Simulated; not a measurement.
## The complex C_Si-V_C in SiC (F-43m) at charge +1

One charge state (+1) of a complex in SiC (F-43m), run in a cell of 64 host atoms with 1 site emptied and 1 C put on a site of the host.

Main program and level: unnamed code; plane-wave PAW DFT, LDA; relaxation and single points of a defect supercell at fixed charge in a uniform background.

## 1. Starting point

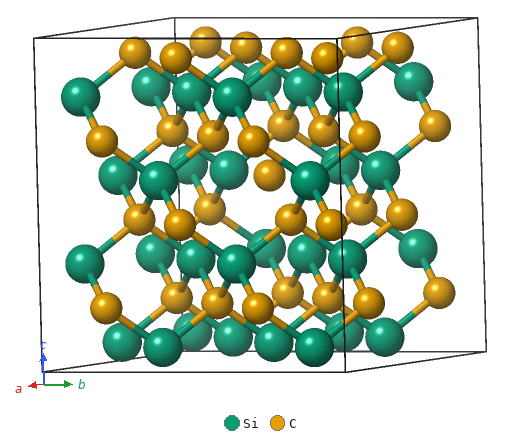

The starting structure, seen slightly off an axis (silicon teal, carbon orange). Bonds to atoms that aren't drawn are left out.

The cell holds 63 atoms: 31 Si and 32 C. Its edges and angles: a = 8.658 Å, b = 8.658 Å, c = 8.658 Å, α = 90.0°, β = 90.0°, γ = 90.0°. It derives from SiC (space group F-43m). Nearest the centre at fractional (0.438, 0.438, 0.438): C56 at 0.94 Å, C30 at 2.36 Å, C45 at 2.36 Å, C52 at 2.36 Å, Si33 at 2.36 Å, Si11 at 2.36 Å, Si18 at 2.36 Å, Si27 at 3.20 Å. The cell carries charge +1.

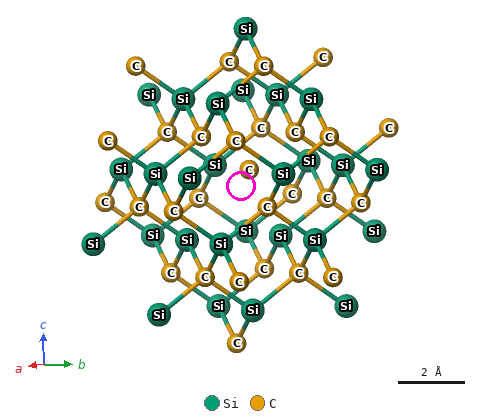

The atoms within 5 Å of the centre. A ring marks the centre wherever it is empty.

Known beforehand: the electronic dielectric constant, 7.06, and the static one, 10.43, computed on the host (DFPT, PBEsol, on the r2SCAN cell), and a cell off the functional's own equilibrium shifts the ionic part.

The cell's shortest repeat is 8.7 Å.

Spin is on, and the cell's moment is fixed at 1 μB.

## 2. Geometry, LDA

Each atom starts 0.05 Å or so off its site in a random direction: a symmetric start keeps its symmetry, and would miss off-centre moves and Jahn–Teller distortions. Forces are taken at the zone centre alone. The cell holds 1 electron fewer than the neutral one, with a uniform background that keeps it neutral on the whole. The electron count is odd, so at least one spin is unpaired; this run locks the moment at 1 μB.

qp1_M1.relax_smeared/input.yaml reads:

```yaml
crystal:
  lattice:
    - [8.65794604, 0.0, 0.0]
    - [0.0, 0.0, -8.65794604]
    - [0.0, 8.65794604, 0.0]
  atoms:
    - { symbol: Si, position: [0.0, 0.0, 0.0] }
    - { symbol: Si, position: [0.0, 0.25, 0.25] }
    - { symbol: Si, position: [0.25, 0.0, 0.25] }
    - { symbol: Si, position: [0.25, 0.25, 0.0] }
    - { symbol: C, position: [0.125, 0.125, 0.375] }
    - { symbol: C, position: [0.125, 0.375, 0.125] }
    - { symbol: C, position: [0.375, 0.125, 0.125] }
    - { symbol: Si, position: [0.0, 0.0, 0.5] }
    - { symbol: Si, position: [0.0, 0.25, 0.75] }
    - { symbol: Si, position: [0.25, 0.0, 0.75] }
    - { symbol: Si, position: [0.25, 0.25, 0.5] }
    - { symbol: C, position: [0.125, 0.125, 0.875] }
    - { symbol: C, position: [0.125, 0.375, 0.625] }
    - { symbol: C, position: [0.375, 0.125, 0.625] }
    - { symbol: C, position: [0.375, 0.375, 0.875] }
    - { symbol: Si, position: [0.0, 0.5, 0.0] }
    - { symbol: Si, position: [0.0, 0.75, 0.25] }
    - { symbol: Si, position: [0.25, 0.5, 0.25] }
    - { symbol: Si, position: [0.25, 0.75, 0.0] }
    - { symbol: C, position: [0.125, 0.625, 0.375] }
    - { symbol: C, position: [0.125, 0.875, 0.125] }
    - { symbol: C, position: [0.375, 0.625, 0.125] }
    - { symbol: C, position: [0.375, 0.875, 0.375] }
    - { symbol: Si, position: [0.0, 0.5, 0.5] }
    - { symbol: Si, position: [0.0, 0.75, 0.75] }
    - { symbol: Si, position: [0.25, 0.5, 0.75] }
    - { symbol: Si, position: [0.25, 0.75, 0.5] }
    - { symbol: C, position: [0.125, 0.625, 0.875] }
    - { symbol: C, position: [0.125, 0.875, 0.625] }
    - { symbol: C, position: [0.375, 0.625, 0.625] }
    - { symbol: C, position: [0.375, 0.875, 0.875] }
    - { symbol: Si, position: [0.5, 0.0, 0.0] }
    - { symbol: Si, position: [0.5, 0.25, 0.25] }
    - { symbol: Si, position: [0.75, 0.0, 0.25] }
    - { symbol: Si, position: [0.75, 0.25, 0.0] }
    - { symbol: C, position: [0.625, 0.125, 0.375] }
    - { symbol: C, position: [0.625, 0.375, 0.125] }
    - { symbol: C, position: [0.875, 0.125, 0.125] }
    - { symbol: C, position: [0.875, 0.375, 0.375] }
    - { symbol: Si, position: [0.5, 0.0, 0.5] }
    - { symbol: Si, position: [0.5, 0.25, 0.75] }
    - { symbol: Si, position: [0.75, 0.0, 0.75] }
    - { symbol: Si, position: [0.75, 0.25, 0.5] }
    - { symbol: C, position: [0.625, 0.125, 0.875] }
    - { symbol: C, position: [0.625, 0.375, 0.625] }
    - { symbol: C, position: [0.875, 0.125, 0.625] }
    - { symbol: C, position: [0.875, 0.375, 0.875] }
    - { symbol: Si, position: [0.5, 0.5, 0.0] }
    - { symbol: Si, position: [0.5, 0.75, 0.25] }
    - { symbol: Si, position: [0.75, 0.5, 0.25] }
    - { symbol: Si, position: [0.75, 0.75, 0.0] }
    - { symbol: C, position: [0.625, 0.625, 0.375] }
    - { symbol: C, position: [0.625, 0.875, 0.125] }
    - { symbol: C, position: [0.875, 0.625, 0.125] }
    - { symbol: C, position: [0.875, 0.875, 0.375] }
    - { symbol: C, position: [0.5, 0.5, 0.5] }
    - { symbol: Si, position: [0.5, 0.75, 0.75] }
    - { symbol: Si, position: [0.75, 0.5, 0.75] }
    - { symbol: Si, position: [0.75, 0.75, 0.5] }
    - { symbol: C, position: [0.625, 0.625, 0.875] }
    - { symbol: C, position: [0.625, 0.875, 0.625] }
    - { symbol: C, position: [0.875, 0.625, 0.625] }
    - { symbol: C, position: [0.875, 0.875, 0.875] }
  host:
    repeats: [2, 2, 2]
    atoms:
      - { symbol: Si, position: [0.0, 0.0, 0.0] }
      - { symbol: Si, position: [0.0, 0.5, 0.5] }
      # ... 6 more atoms of the perfect host
total_charge: 1
basis:
  ecutwfc: 420
  xc_grid: 2
hamiltonian:
  xc: lda
kpoints:
  mp_grid: { grid: [1, 1, 1] }
magnetization:
  spin_polarized: true
  initial_magnetization: 1
  spin_locking: { lock_magnetization: hard }
scf:
  occupations: { method: fermi_dirac, width: 0.01 }
  max_iter: 60
output:
  forces: true
  charged_corrections:
    epsilon: 7.06
    static_epsilon: 10.43
    defect_position: [0.4375, 0.4375, 0.4375]
relax:
  f_tol: 0.01
  max_steps: 80
  random_displacement: { amplitude: 0.05, seed: 5948 }
checkpoint:
  write: "../qp1_M1.relax_smeared.run"
  compress: false
  write_wavefunctions: true
  write_every: 100000
```

Launch:

```sh
$ dft run input.yaml --threads 4 --pin off --max-ram 9420MiB --backend cpu --events-out ev --progress --plain --runs-dir out
```

Numbers of over 12 decimals in the logs are rounded to 6 here.

The program printed:

```text
[... repeated set-up lines and file paths are left out, and long positions are rounded to six places ...]
Engine: dft, aarch64-unknown-linux-gnu
Pseudopotentials: kind: paw
Pseudopotential: Si, paw, valence charge 4, recommended cutoff 420 eV (normal), Si.paw
Pseudopotential: C, paw, valence charge 4, recommended cutoff 420 eV (normal), C.paw
Functional definition: SPW92
  exchange = slater_x
  correlation = pw_c
Crystal: 63 atoms, lattice volume = 649.000 Å³
Basis set: ecut = 420 eV, 12797 PW (Γ), exchange–correlation on 120×120×120 points (8 copies of the dense FFT grid, shifted against one another)
Bands: 189, of which v1, the nominal top of the filled ones, is band 126 counted from 1 (125 counted from 0)
Symmetry: 1 space group operations
k-points: 1
Non-local potential: Si, projectors of the file, l = 0: 2, l = 1: 2, l = 2: 2
Non-local potential: C, projectors of the file, l = 0: 2, l = 1: 2, l = 2: 1
PAW form: soft (Blöchl's): semilocal exchange-correlation on the pseudo side does not see the compensation charge
PAW frozen core: Si, regenerated for the run's functional, and the local potential with it (the file was generated under x = pbe(κ = 0.804, μ = 0.219515), c = pbe(β = 0.066725))
PAW frozen core: C, regenerated for the run's functional, and the local potential with it (the file was generated under x = pbe(κ = 0.804, μ = 0.219515), c = pbe(β = 0.066725))
PAW one-centre angular grid: Si, 110 points (default); XC on 64 Gauss nodes
PAW one-centre angular grid: C, 110 points (default); XC on 64 Gauss nodes
Initial density: superposition of atomic densities (chi_scale 0.1, normalization cell)
Starting moments: Σ|m| = 1 μB on 63 of 63 sites
Initial wavefunctions: pseudopotential atomic-orbital guess
Functional: x = slater, c = lda
SCF iter   1: F=—  HF=-26720.933151 eV  |F-HF|=—  |Δ(HF+E_count)|=         —  Δρ=7.93e-2 (↑7.86e-2 ↓7.93e-2)  dr2=2.04e2  dr2_m=1.13e-1  M=1.000 μB ∫|m|=1.008 μB  β_m=0.30  ethr=3.10e-3  ⟨swp⟩=6.0  Hψ=1724  notcnv=0  defer=43
preconditioner: auto → Resta (q_TF=auto, 2.329 Å⁻¹)  ε∞=4.3  [insulator: Δε(μ)=0.389 eV  Ē_g=12.804 eV  σ=0.010 eV  W_gap=1.00  n_scr=146 (ndim 8)  ℏωp=23.1 eV  f_vac=0.000  D(μ)=0.00/eV (n_scr^D=0)  ε∞_Penn≈4.3]
spin=Collinear: Resta preconditioning applied to the charge; magnetization (m = ρ↑ − ρ↓) channel mixes plain (no charge-response kernel on spin).
SCF iter   2: F=—  HF=-26676.642575 eV  |F-HF|=—  |Δ(HF+E_count)|=    4.43e1  Δρ=4.30e-2 (↑4.30e-2 ↓4.30e-2)  dr2=5.87e1  dr2_m=9.04e-2  M=1.000 μB ∫|m|=1.014 μB  β_m=0.47  ethr=3.10e-3  ⟨swp⟩=3.0  Hψ=711  notcnv=0  defer=114
SCF iter   3: F=—  HF=-26658.786680 eV  |F-HF|=—  |Δ(HF+E_count)|=    1.79e1  Δρ=1.15e-2 (↑1.15e-2 ↓1.15e-2)  dr2=2.30e0  dr2_m=1.73e-2  M=1.000 μB ∫|m|=1.052 μB  β_m=0.63  ethr=3.10e-3  ⟨swp⟩=3.0  Hψ=707  notcnv=0  defer=116
SCF iter   4: F=—  HF=-26658.158805 eV  |F-HF|=—  |Δ(HF+E_count)|=   6.28e-1  Δρ=4.14e-3 (↑4.14e-3 ↓3.48e-3)  dr2=3.97e-1  dr2_m=2.22e-3  M=1.000 μB ∫|m|=1.077 μB  β_m=0.61  ethr=9.16e-4  ⟨swp⟩=3.0  Hψ=551  notcnv=0  defer=115
SCF iter   5: F=—  HF=-26658.086603 eV  |F-HF|=—  |Δ(HF+E_count)|=   7.22e-2  Δρ=8.55e-4 (↑7.05e-4 ↓8.55e-4)  dr2=1.97e-2  dr2_m=3.34e-4  M=1.000 μB ∫|m|=1.088 μB  β_m=0.74  ethr=1.58e-4  ⟨swp⟩=3.0  Hψ=482  notcnv=0  defer=115
SCF iter   6: F=—  HF=-26658.085165 eV  |F-HF|=—  |Δ(HF+E_count)|=   1.44e-3  Δρ=3.37e-4 (↑3.37e-4 ↓2.58e-4)  dr2=3.05e-3  dr2_m=4.74e-5  M=1.000 μB ∫|m|=1.091 μB  β_m=0.75  ethr=7.84e-6  ⟨swp⟩=3.0  Hψ=472  notcnv=0  defer=115
SCF iter   7: F=—  HF=-26658.084979 eV  |F-HF|=—  |Δ(HF+E_count)|=   1.85e-4  Δρ=1.11e-4 (↑1.11e-4 ↓9.81e-5)  dr2=1.59e-4  dr2_m=9.11e-6  M=1.000 μB ∫|m|=1.092 μB  β_m=0.83  ethr=1.21e-6  ⟨swp⟩=2.5  Hψ=484  notcnv=0  defer=115
SCF iter   8: F=—  HF=-26658.084946 eV  |F-HF|=—  |Δ(HF+E_count)|=   3.33e-5  Δρ=3.01e-5 (↑3.01e-5 ↓2.82e-5)  dr2=2.49e-5  dr2_m=9.46e-7  M=1.000 μB ∫|m|=1.092 μB  β_m=0.80  ethr=6.33e-8  ⟨swp⟩=2.0  Hψ=571  notcnv=0  defer=115
SCF iter   9: F=—  HF=-26658.084942 eV  |F-HF|=—  |Δ(HF+E_count)|=   3.77e-6  Δρ=7.21e-6 (↑7.21e-6 ↓6.19e-6)  dr2=4.42e-7  dr2_m=1.53e-7  M=1.000 μB ∫|m|=1.092 μB  β_m=0.87  ethr=9.96e-10  ⟨swp⟩=3.0  Hψ=1122  notcnv=0
SCF iter  10: F=-26658.084942 eV  HF=-26658.084942 eV  |F-HF|=5.14e-8  |Δ(HF+E_count)|=   5.71e-8  Δρ=2.07e-6 (↑2.07e-6 ↓1.94e-6)  dr2=7.35e-8  dr2_m=1.22e-8  M=1.000 μB ∫|m|=1.092 μB  ethr=1.76e-10  ⟨swp⟩=3.0  Hψ=838  notcnv=0
SCF 1 converged in 10 iterations: F = -26658.084942 eV  dr2 = 7.35e-8
  greatest PAW one-centre occupation: 0.684 electrons in one spin orbital (limit 2), on the C atom at site 55 (counted from 0), in its partial waves of l = 0
relax step   1: F+E_penalty+E_count = -26658.08494232 eV  Δ(F+E_penalty+E_count) = +0.000e0 eV  max|allowed force component| = 2.867e0 eV/Å  Δτ_max = 0.0000 Å  (10 SCF iters, dr2 threshold 2.50e-6 eV, accepted)
[... the SCF cycles and remarks between the steps are left out from here to the last step ...]
relax step   2: F+E_penalty+E_count = -26660.60540329 eV  Δ(F+E_penalty+E_count) = -2.520e0 eV  max|allowed force component| = 2.097e0 eV/Å  Δτ_max = 0.1982 Å  (7 SCF iters, dr2 threshold 1.00e-4 eV, accepted)
relax step   3: F+E_penalty+E_count = -26662.59128799 eV  Δ(F+E_penalty+E_count) = -1.986e0 eV  max|allowed force component| = 1.353e0 eV/Å  Δτ_max = 0.1932 Å  (8 SCF iters, dr2 threshold 1.00e-4 eV, accepted)
relax step   4: F+E_penalty+E_count = -26662.96764302 eV  Δ(F+E_penalty+E_count) = -3.764e-1 eV  max|allowed force component| = 6.108e-1 eV/Å  Δτ_max = 0.1956 Å  (7 SCF iters, dr2 threshold 1.00e-4 eV, accepted)
relax step   5: F+E_penalty+E_count = -26663.02146659 eV  Δ(F+E_penalty+E_count) = -5.382e-2 eV  max|allowed force component| = 8.634e-2 eV/Å  Δτ_max = 0.0324 Å  (6 SCF iters, dr2 threshold 7.60e-5 eV, accepted)
relax step   6: F+E_penalty+E_count = -26663.02314300 eV  Δ(F+E_penalty+E_count) = -1.676e-3 eV  max|allowed force component| = 1.387e-2 eV/Å  Δτ_max = 0.0061 Å  (6 SCF iters, dr2 threshold 4.66e-7 eV, accepted)
SCF iter   1: F=—  HF=-26663.023324 eV  |F-HF|=—  |Δ(HF+E_count)|=         —  Δρ=4.04e-5 (↑4.04e-5 ↓3.66e-5)  dr2=3.57e-5  dr2_m=5.52e-7  M=1.000 μB ∫|m|=1.083 μB  β_m=0.30  ethr=1.89e-7  ⟨swp⟩=4.0  Hψ=877  notcnv=0  defer=115
SCF iter   2: F=—  HF=-26663.023230 eV  |F-HF|=—  |Δ(HF+E_count)|=   9.45e-5  Δρ=2.73e-5 (↑2.73e-5 ↓2.51e-5)  dr2=1.46e-5  dr2_m=3.07e-7  M=1.000 μB ∫|m|=1.083 μB  β_m=0.57  ethr=1.42e-8  ⟨swp⟩=1.0  Hψ=436  notcnv=0  defer=115
SCF iter   3: F=—  HF=-26663.023226 eV  |F-HF|=—  |Δ(HF+E_count)|=   3.97e-6  Δρ=6.88e-6 (↑6.88e-6 ↓5.03e-6)  dr2=7.44e-7  dr2_m=3.85e-8  M=1.000 μB ∫|m|=1.083 μB  β_m=0.60  ethr=5.84e-9  ⟨swp⟩=2.0  Hψ=448  notcnv=0  defer=115
iter 4 did not close the SCF: its close was put off for a magnetic moment that had not settled (scf_convergence_deferred on its scf_iter line)
SCF iter   4: F=-26663.023226 eV  HF=-26663.023226 eV  |F-HF|=3.38e-8  |Δ(HF+E_count)|=   1.01e-7  Δρ=2.20e-6 (↑1.79e-6 ↓2.20e-6)  dr2=8.48e-8  dr2_m=3.16e-9  M=1.000 μB ∫|m|=1.083 μB  β_m=0.66  ethr=3.98e-11  ⟨swp⟩=2.5  Hψ=1212  notcnv=0
iter 5 did not close the SCF: its close was put off for a magnetic moment that had not settled (scf_convergence_deferred on its scf_iter line)
SCF iter   5: F=-26663.023226 eV  HF=-26663.023226 eV  |F-HF|=4.68e-9  |Δ(HF+E_count)|=   7.89e-9  Δρ=7.81e-7 (↑7.81e-7 ↓5.86e-7)  dr2=1.09e-8  dr2_m=9.07e-10  M=1.000 μB ∫|m|=1.083 μB  β_m=0.72  ethr=3.38e-11  ⟨swp⟩=2.0  Hψ=1022  notcnv=0
SCF iter   6: F=-26663.023226 eV  HF=-26663.023226 eV  |F-HF|=1.60e-10  |Δ(HF+E_count)|=  6.22e-10  Δρ=1.75e-7 (↑1.75e-7 ↓1.71e-7)  dr2=5.65e-10  dr2_m=5.08e-11  M=1.000 μB ∫|m|=1.083 μB  ethr=4.35e-12  ⟨swp⟩=1.0  Hψ=899  notcnv=0
SCF 7 converged in 6 iterations: F = -26663.023226 eV  dr2 = 5.65e-10
relax step   7: F+E_penalty+E_count = -26663.02322576 eV  Δ(F+E_penalty+E_count) = -8.276e-5 eV  max|allowed force component| = 3.492e-3 eV/Å  Δτ_max = 0.0020 Å  (6 SCF iters, accepted)
NSCF: frozen V_eff on 1 k-points
the band table was solved once a step of the walk had ended and its energy, with any forces and stress, was formed, with the checks that follow a solve (2110 applications of the Hamiltonian). They found nothing against the state; [...]
SCF converged after 6 iterations
Stability checked in part: among states of this total moment the steps that led to this state did not find it unstable. No probe was made; neither looks for a lower state of another moment (fixed_total_moment; see scf.lower_state_search)
Magnetization: 1.0000 μB (126.0000 up, 125.0000 down)
Absolute magnetization: 1.0859 μB (∫|ρ↑−ρ↓|, with the PAW one-centre terms)
Spin contamination: 0.0011 ħ² per cell (⟨S²⟩ above its minimum at these occupations)
Per-site moments (μB) at R_I (Å): [(0.00254667, 0.771807), (0.00123265, 0.768770), (0.00123676, 0.768773), [... 60 left out ...]
Free energy (F): -26663.023226 eV
Harris-Foulkes:  -26663.023226 eV  (|F-HF|=1.60e-10)
Internal energy: -26663.023200 eV  (E = F + TS)
E sigma→0 (E₀):  -26663.023213 eV
Entropy (-TS):   -0.000026 eV (-0.000 meV/atom)
Fermi energy:    10.563243 (↑ 10.588718, ↓ 9.878874) eV
--- Per-component energies (eV) ---
  E_band       = 834.242079
  E_kinetic    = 4298.512827
  E_local      = -3603.263340  (includes V_loc(G=0)·N_el)
  E_nonlocal   = 1694.588635
  E_hartree    = 1107.369679
  E_xc         = -3283.098062
  E_vxc        = -3436.382409  (∫ρ·V_xc dr)
  E_paw        = -18010.058559  (= ΣΔE_a)
  E_vpaw       = -333.953618  (= ΣTr[D̂ρ^β])
  E_aug_tail   = 0.000486  (compensation charges beyond the density's cutoff)
  E_ewald      = -8871.699759
  E_core_change = 4.624893  (= ΣΔE_core)
  E_smearing   = -0.000026  (= −TS)
  E_closure    = 0.000000  (closes the sum)
  E_deformation_potential = 18.050924  (in the stress; not in F)
  Σ components = -26663.023226   (vs F -26663.023226, Δ=0.00e0)
--- Forces (eV/Å), atoms counted from 1 ---
  atom   1  Si     0.00014780    -0.00035594     0.00028162
  atom   2  Si    -0.00151163    -0.00007075     0.00039316
  [... 8 atoms left out ...]
  atom  11  Si     0.00087768     0.00237916     0.00107181
  [... 2 atoms left out ...]
  atom  14  C      0.00004110     0.00023729    -0.00022896
  [... 3 atoms left out ...]
  atom  18  Si     0.00055844    -0.00068082    -0.00349205
  [... 11 atoms left out ...]
  atom  30  C      0.00117238    -0.00159535     0.00072423
  [... 2 atoms left out ...]
  atom  33  Si    -0.00124252     0.00165180    -0.00193835
  [... 2 atoms left out ...]
  atom  36  C      0.00099294    -0.00023318     0.00036373
  [... 4 atoms left out ...]
  atom  41  Si     0.00009002     0.00153210     0.00142775
  [... 3 atoms left out ...]
  atom  45  C     -0.00131097    -0.00184441    -0.00152877
  [... 6 atoms left out ...]
  atom  52  C     -0.00020902     0.00030410     0.00073258
  [... 3 atoms left out ...]
  atom  56  C     -0.00321603    -0.00162092     0.00283073
  [... 7 atoms left out ...]
  max |Σ_I F_I| component: 2.77e-6 eV/Å
--- Charged-cell corrections in eV (Makov–Payne, q = +1.000 e, ε = 10.430) ---
  F (periodic)     = -26663.023226  (uncorrected; the corrections below are reported, never added to it)
  E_corr1          = +0.226218  (monopole, q²α_M/2εL)
  F Makov-Payne    = -26662.797008  (F + E_corr1; no measured alignment; for a localised charge, not one spread in a band: unchecked)
  no potential alignment in this run, which stands beside a crystal: run the host's input off dft write-host-input, and read the two finished runs by dft place-levels (neither reads a slab, a wire or a sheet, whose cell leaves a vacuum)
--- Band table (eV) ---
  k-point 0 ↑: bands = ["-6.4368", "-5.5785", "-4.5656", "-4.5653", [... 181 left out ...] "17.9914", "18.0539", "18.0723", "18.0731"]
  k-point 0 ↓: bands = ["-6.3854", "-5.5238", "-4.5520", "-4.5518", [... 181 left out ...] "18.0173", "18.0903", "18.0928", "18.0936"]
--- Relaxed structure (7 steps of the walk, 7 accepted, 0 SCFs on fresh bases) ---
  F+E_penalty+E_count = -26663.02322576 eV   max|allowed force component| = 3.492e-3 eV/Å
  atoms:
    - { symbol: Si, position: [-0.000251, -0.000165, -0.000632] }
    - { symbol: Si, position: [-0.002973, 0.248554, 0.248080] }
    [... 8 atoms left out ...]
    - { symbol: Si, position: [0.243371, 0.243505, 0.498621] }
    [... 2 atoms left out ...]
    - { symbol: C, position: [0.375549, 0.128250, 0.621250] }
    [... 3 atoms left out ...]
    - { symbol: Si, position: [0.243383, 0.499073, 0.243039] }
    [... 11 atoms left out ...]
    - { symbol: C, position: [0.396958, 0.613081, 0.612615] }
    [... 2 atoms left out ...]
    - { symbol: Si, position: [0.499103, 0.243415, 0.242944] }
    [... 2 atoms left out ...]
    - { symbol: C, position: [0.621656, 0.128228, 0.375182] }
    [... 4 atoms left out ...]
    - { symbol: Si, position: [0.498906, 0.257019, 0.745085] }
    [... 3 atoms left out ...]
    - { symbol: C, position: [0.613001, 0.397048, 0.612619] }
    [... 6 atoms left out ...]
    - { symbol: C, position: [0.612993, 0.613084, 0.396581] }
    [... 3 atoms left out ...]
    - { symbol: C, position: [0.535054, 0.535140, 0.534668] }
    [... 7 atoms left out ...]
```

The job ended after 40 s (4 threads of Arm Neoverse V1, shared host; peak memory 0.95 GiB; 2.6 min of CPU time).

(Part 1 of 2 ends here.)

[Logs are printed without paths, hosts, clocks, repeated set-up lines and the standing remarks that a program may print on its own settings, such as how far it seeks lower states.]

[Hosts, paths, dates, database ids (printed as entryN), source tags and the programs' standing remarks are cut or masked in the printed files.]

[A defect's name tells the site on which it was built; relaxed atoms can leave that site.]

[For some hosts the program warned that the k-mesh of the response run may be too coarse for force constants and the static dielectric constant; such warnings are not shown here.]
